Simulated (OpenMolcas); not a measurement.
# Dy³⁺ among point charges: CASSCF levels and susceptibility, part 2 of 2

How does a field of 8 point charges split the states of Dy³⁺, and what χT follows?

OpenMolcas 26.06; ANO-RCC-VDZP, DKH2, active space 9 electrons in 7 orbitals (4f), orbitals: highest spin of each parity. Surroundings: 8 point charges of -1.5 e arranged as a cube (Oh), 2.94 Å from the ion. The steps go on from the part before.

## Step 6: RASSI: spin-orbit coupling between the states

File a.inp:

```
&RASSI
NrOfJobIphs=3 21 108 35
1 2 3 4 5 6 7 8 9 10 11 12 13 14 15 16 17 18 19 20 21
1 2 3 4 5 6 7 8 9 10 11 12 13 14 15 16 17 18 19 20 21 22 23 24 25 26 27
28 29 30 31 32 33 34 35 36 37 38 39 40 41 42 43 44 45 46 47 48 49 50 51
52 53 54 55 56 57 58 59 60 61 62 63 64 65 66 67 68 69 70 71 72 73 74 75
76 77 78 79 80 81 82 83 84 85 86 87 88 89 90 91 92 93 94 95 96 97 98 99
100 101 102 103 104 105 106 107 108
1 2 3 4 5 6 7 8 9 10 11 12 13 14 15 16 17 18 19 20 21 22 23 24 25 26 27
28 29 30 31 32 33 34 35
IphNames
JOB001
JOB002
JOB003
EJob
SpinOrbit
DIPRint=1.0
SOCoupling=1000.0
Subsets=2
Property=9
'ANGMOM' 1 'ANGMOM' 2 'ANGMOM' 3 'MLTPL  1' 1 'MLTPL  1' 2 'MLTPL  1' 3
'AMFI' 1 'AMFI' 2 'AMFI' 3
SOProperty=3
'ANGMOM' 1 'ANGMOM' 2 'ANGMOM' 3
```

Standard output:

```text
SPIN-FREE ENERGIES:
  (Shifted by EMIN (a.u.) =     -12151.5522975694)

 SF State       Relative EMIN(au)   Rel lowest level(eV)    D:o, cm**(-1)      L_eff

     1             0.0000000000        0.0000000000              0.0000         5.0
     2             0.0000000000        0.0000000000              0.0000         5.0
     3             0.0000000000        0.0000000000              0.0000         5.0
     4             0.0000418319        0.0011383027              9.1810         5.0
     5             0.0000418319        0.0011383027              9.1810         5.0
     6             0.0004849042        0.0131949147            106.4242         5.0
     7             0.0004849042        0.0131949147            106.4242         5.0
     8             0.0004849042        0.0131949147            106.4242         5.0
     9             0.0004992032        0.0135840122            109.5624         5.0
    10             0.0004992032        0.0135840122            109.5624         5.0
    11             0.0004992032        0.0135840122            109.5624         5.0
    12             0.0339706153        0.9243875338           7455.6883         3.0
    13             0.0342430758        0.9318015620           7515.4864         3.0
    14             0.0342430758        0.9318015620           7515.4864         3.0
    15             0.0342430758        0.9318015620           7515.4864         3.0
    16             0.0343835363        0.9356236872           7546.3140         3.0
    17             0.0343835363        0.9356236872           7546.3140         3.0
    18             0.0343835363        0.9356236872           7546.3140         3.0
    22             0.1130201818        3.0754358202          24805.0627         6.0
    23             0.1130690963        3.0767668516          24815.7982         6.0
    24             0.1130690963        3.0767668516          24815.7982         6.0
    25             0.1130690963        3.0767668516          24815.7982         6.0
    26             0.1131215060        3.0781929936          24827.3008         6.0
    27             0.1131215060        3.0781929936          24827.3008         6.0
    28             0.1131215060        3.0781929936          24827.3008         6.0
    29             0.1132940765        3.0828888750          24865.1757         5.9
    30             0.1133984701        3.0857295688          24888.0874         6.0
    31             0.1133984701        3.0857295688          24888.0874         6.0
    32             0.1133984701        3.0857295688          24888.0874         6.0
    33             0.1134308963        3.0866119325          24895.2042         6.0
    34             0.1134308963        3.0866119325          24895.2042         6.0
    35             0.1143008092        3.1102834685          25086.1280         3.3
    36             0.1144946684        3.1155586444          25128.6751         3.2
    37             0.1144946684        3.1155586444          25128.6751         3.2
    38             0.1144946684        3.1155586444          25128.6751         3.2
    39             0.1147279209        3.1219057692          25179.8681         3.6
    40             0.1147279209        3.1219057692          25179.8681         3.6
    41             0.1147279209        3.1219057692          25179.8681         3.6
    42             0.1148080451        3.1240860605          25197.4534         9.0
    43             0.1148368418        3.1248696587          25203.7735         8.9
Eigenvalues of complex Hamiltonian:
   -----------------------------------
  (Shifted by EMIN (a.u.) =     -12151.5522975694)

 SO State       Relative EMIN(au)   Rel lowest level(eV)    D:o, cm**(-1)     J-value

     1            -0.0291959331        0.0000000001              0.0000         6.2
     2            -0.0291959331        0.0000000001              0.0000         6.2
     3            -0.0291959331        0.0000000000              0.0000         5.9
     4            -0.0291959331        0.0000000000              0.0000         5.8
     5            -0.0291084840        0.0023796120             19.1929         5.9
     6            -0.0291084840        0.0023796120             19.1929         5.9
     7            -0.0291084840        0.0023796122             19.1929         6.1
     8            -0.0291084840        0.0023796122             19.1929         6.1
     9            -0.0290676861        0.0034897794             28.1470         6.0
    10            -0.0290676861        0.0034897794             28.1470         6.0
    11            -0.0287973803        0.0108451768             87.4722         5.7
    12            -0.0287973803        0.0108451768             87.4722         5.7
    13            -0.0287973802        0.0108451772             87.4723         6.3
    14            -0.0287973802        0.0108451772             87.4723         6.3
    15            -0.0287939217        0.0109392888             88.2313         6.0
    16            -0.0287939217        0.0109392888             88.2313         6.0
    17            -0.0128864506        0.4438036294           3579.5177         5.2
    18            -0.0128864506        0.4438036294           3579.5177         5.2
    19            -0.0128620942        0.4444664016           3584.8633         5.2
    20            -0.0128620942        0.4444664016           3584.8633         5.2
    21            -0.0128620942        0.4444664017           3584.8633         5.2
    22            -0.0128620942        0.4444664017           3584.8633         5.2
    23            -0.0128310815        0.4453102980           3591.6698         5.2
    24            -0.0128310815        0.4453102980           3591.6698         5.2
    25            -0.0127456718        0.4476344154           3610.4150         5.2
    26            -0.0127456718        0.4476344154           3610.4150         5.2
    27            -0.0127200805        0.4483307914           3616.0317         5.6
    28            -0.0127200805        0.4483307914           3616.0317         5.6
    29            -0.0127200805        0.4483307909           3616.0317         4.8
    30            -0.0127200805        0.4483307909           3616.0317         4.8
    31            -0.0011677681        0.7626852258           6151.4712         4.4
    32            -0.0011677681        0.7626852258           6151.4712         4.4
    33            -0.0011452210        0.7632987639           6156.4197         4.6
    34            -0.0011452210        0.7632987639           6156.4197         4.6
    35            -0.0011452210        0.7632987636           6156.4197         4.2
    36            -0.0011452210        0.7632987636           6156.4197         4.2
    37            -0.0011203870        0.7639745316           6161.8702         4.4
    38            -0.0011203870        0.7639745316           6161.8702         4.4
    39            -0.0011141065        0.7641454324           6163.2486         4.6
    40            -0.0011141065        0.7641454324           6163.2486         4.6
    41            -0.0011141065        0.7641454320           6163.2486         4.2
Weights of the five most important spin-orbit-free states for each spin-orbit state.

 SO State  Total energy (au)           Spin-free states, spin, and weights
 -------------------------------------------------------------------------------------------------------
    1        -0.029196       3 2.5  0.2322    1 2.5  0.1914    2 2.5  0.1705    5 2.5  0.1630    8 2.5  0.0583
    2        -0.029196       3 2.5  0.2295    1 2.5  0.1853    2 2.5  0.1793    5 2.5  0.1697    8 2.5  0.0573
    3        -0.029196       2 2.5  0.2168    1 2.5  0.2113    4 2.5  0.1688    3 2.5  0.1660    6 2.5  0.0650
    4        -0.029196       2 2.5  0.2255    1 2.5  0.2042    3 2.5  0.1644    4 2.5  0.1639    6 2.5  0.0644
    5        -0.029108       4 2.5  0.2050    1 2.5  0.1891    6 2.5  0.1326    2 2.5  0.1254    5 2.5  0.1092
    6        -0.029108       4 2.5  0.2057    1 2.5  0.1886    6 2.5  0.1350    2 2.5  0.1285    5 2.5  0.1085
    7        -0.029108       3 2.5  0.2061    5 2.5  0.2056    7 2.5  0.1263    4 2.5  0.1085    2 2.5  0.0933
    8        -0.029108       5 2.5  0.2050    3 2.5  0.2037    7 2.5  0.1273    4 2.5  0.1091    2 2.5  0.0964
    9        -0.029068       5 2.5  0.1677    4 2.5  0.1677   11 2.5  0.1131   10 2.5  0.1131    9 2.5  0.1131
   10        -0.029068       5 2.5  0.1677    4 2.5  0.1677   10 2.5  0.1131   11 2.5  0.1131    9 2.5  0.1131
   11        -0.028797       6 2.5  0.2648    9 2.5  0.1897   11 2.5  0.1309   10 2.5  0.1287    8 2.5  0.1263
   12        -0.028797       6 2.5  0.2648    9 2.5  0.1897   11 2.5  0.1309   10 2.5  0.1287    8 2.5  0.1263
```

These steps: 90 s of run time, 1 thread, shared host.

States without spin-orbit coupling:

| state | degeneracy | E (cm-1) | free-ion L (%) |
| --- | --- | --- | --- |
| 6T1 | 3 | 0 | H (100) |
| 6E | 2 | 9 | H (100) |
| 6T2 | 3 | 106 | H (100) |
| 6T1 | 3 | 110 | H (100) |
| 6A2 | 1 | 7456 | F (100) |
| 6T2 | 3 | 7515 | F (100) |
| 6T1 | 3 | 7546 | F (100) |
| 4A1 | 1 | 24805 | I (100) |
| 4T1 | 3 | 24816 | I (99) |
| 4T2 | 3 | 24827 | I (99) |
| 4A2 | 1 | 24865 | I (93) |
| 4T2 | 3 | 24888 | I (99) |
| 4E | 2 | 24895 | I (100) |
| 4A2 | 1 | 25086 | F (93) |
| 4T2 | 3 | 25129 | F (97) |
| 4T1 | 3 | 25180 | F (94) |
| 4A2 | 1 | 25197 | M (99) |
| 4T2 | 3 | 25204 | M (99) |
| 4T1 | 3 | 25213 | M (94) |
| 4A1 | 1 | 25224 | M (100) |
| 4T1 | 3 | 25261 | M (100) |
| 4E | 2 | 25268 | M (100) |
| 4T2 | 3 | 25316 | M (100) |
| 4T1 | 3 | 25321 | M (100) |

With spin-orbit coupling:

```tsv
E (cm-1)	Degeneracy	Label	2S+1	J	abs mJ (%)	g
0.0	4	Γ8	6	7.50	11/2 (43)	
19.2	4	Γ8	6	7.50	7/2 (34)	
28.1	2	Γ7	6	7.50	13/2 (40)	7.52 7.52 7.52
87.5	4	Γ8	6	7.50	15/2 (33)	
88.2	2	Γ6	6	7.50	1/2 (52)	6.63 6.63 6.63
3580	2	Γ6	6	6.50	9/2 (69)	6.41 6.41 6.41
3585	4	Γ8	6	6.50	7/2 (37)	
3592	2	Γ7	6	6.50	5/2 (58)	0.73 0.73 0.73
3610	2	Γ7	6	6.50	3/2 (57)	1.57 1.57 1.57
3616	4	Γ8	6	6.50	1/2 (43)	
6151	2	Γ7	6	5.50	3/2 (46)	4.40 4.40 4.40
6156	4	Γ8	6	5.50	1/2 (38)	
6162	2	Γ6	6	5.50	7/2 (73)	4.43 4.43 4.43
6163	4	Γ8	6	5.50	9/2 (41)	
8121	4	Γ8	6	4.50	3/2 (32)	
8128	2	Γ6	6	4.50	1/2 (58)	3.88 3.88 3.88
8140	4	Γ8	6	4.50	7/2 (47)	
9679	4	Γ8	6	3.51	3/2 (37)	
9688	2	Γ6	6	3.50	1/2 (58)	1.89 1.89 1.89
9698	2	Γ7	6	3.50	5/2 (75)	2.62 2.62 2.62
9914	2	Γ6	6	5.50	7/2 (73)	5.31 5.31 5.31
9921	4	Γ8	6	5.50	9/2 (40)	
9947	2	Γ7	6	5.50	3/2 (46)	5.30 5.30 5.30
9956	4	Γ8	6	5.50	1/2 (43)
```

The table of states holds 24 of 66 computed; the rest, higher up, is left out. Principal g values are given for doublets only; a zero marks a field direction without first-order Zeeman splitting.

Powder χT (cm³ K/mol): 10.31 at 2 K, 11.21 at 5 K, 12.32 at 10 K, 13.22 at 20 K, 13.78 at 50 K, 13.96 at 100 K, 14.01 at 150 K, 14.03 at 200 K, 14.04 at 250 K, 14.05 at 300 K.

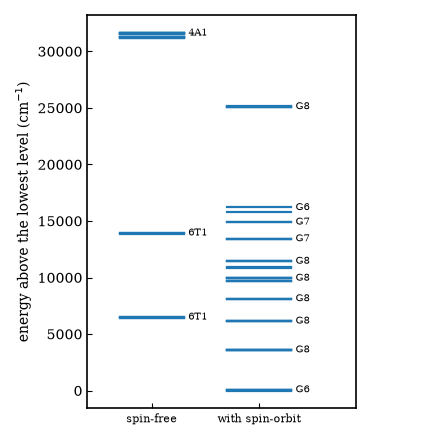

The states in the field without (left) and with (right) spin-orbit coupling.

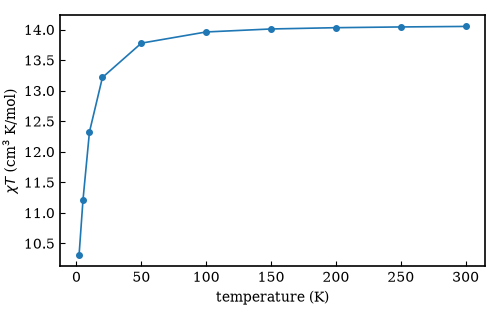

χT against temperature.

Stevens parameters of the J = 15/2 multiplet, 88 cm⁻¹ wide (cm⁻¹): B40 = 2.726e-03, B44 = 1.363e-02, B60 = 2.011e-06, B64 = -4.224e-05.

Orbitals of the lowest block (energies include the constant potential of the surroundings):

| shell | space | energy (hartree) | mean occupation | ⟨r²⟩ (bohr²) |
| --- | --- | --- | --- | --- |
| 1s | inactive | -1982.8066 | 2.000 | 0.000576 |
| 2s | inactive | -334.1169 | 2.000 | 0.00943 |
| 2p | inactive | -296.9283 | 6.000 | 0.00764 |
| 3s | inactive | -75.5993 | 2.000 | 0.0624 |
| 3p | inactive | -63.8782 | 6.000 | 0.0626 |
| 3d | inactive | -48.4245 | 10.000 | 0.0527 |
| 4s | inactive | -15.1269 | 2.000 | 0.317 |
| 4p | inactive | -11.1515 | 6.000 | 0.357 |
| 4d | inactive | -5.5386 | 10.000 | 0.432 |
| 4f | RAS2 |  | 9.000 | 0.790 |
| 5s | inactive | -1.1362 | 2.000 | 1.91 |
| 5p | inactive | -0.0583 | 6.000 | 2.53 |

## Step 7: Results

What follows sums up all 2 parts.

| quantity | value |
| --- | --- |
| method | CASSCF |
| spin-free ground state | 6T1, 3-fold in its orbital part |
| first state of the same spin within the active space | 6E at 9.18 cm⁻¹ |
| lowest level | 4-fold Γ8 |
| next level | 19.2 cm⁻¹ |
| χT at 300 K | 14.05 cm³ K/mol |
| effective moment at 300 K | 10.60 μB |

**Reading.** The spin-free ground state (6T1) comes to 100 % from free-ion H terms and keeps the highest spin of the shell. The quartets, doublets rest on orbitals optimised for another spin in at least one step, which raises them against the optimised states. Not all states of the active space went into the spin-orbit step. High states of lower spin are left out of the spin-orbit mixing, and CASSCF puts spin-flip levels too high. This is an electrostatic model: the charges have no orbitals.

Cost: the OpenMolcas run behind this took 90 s of wall time on one thread (processor not recorded). Launch command: `OMP_NUM_THREADS=1 MOLCAS_MEM=2252 MOLCAS_PROJECT=a pymolcas a.inp > a.log`.
